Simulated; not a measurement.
# Energy along a hop: V_S in MgIn₂S₄

An S vacancy in MgIn₂S₄ (Fd3̄m), in a supercell of 56 atoms with charge +2. A path for an S atom between two relaxed sites was found by the nudged elastic band method with five images, the highest of which climbs to the saddle (PBEsol). Points are images; the line only guides the eye.

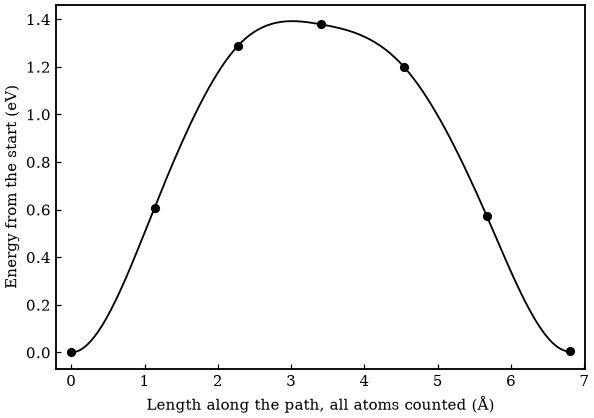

The barrier is 1.38 eV, the same both ways to within 0.01 eV. At the highest image the moving S atom is 2.40 Å from its nearest neighbour, an In atom, against 2.52 Å from a Mg atom at the start. With an assumed attempt frequency of 10¹³ per second, that means practically no hops at 300 K. Charged cells stand in a uniform background.

Values given without a source come from calculations.

Cost of the run (nudged elastic band, PBEsol, Mg8In16S31, 55 atoms, charge +2, k-mesh 1×1×1, cutoff 420 eV): 37 s of wall time on 1 × NVIDIA GB200 (shared by up to 2 runs) with 32 threads of Arm Neoverse V2, shared host.
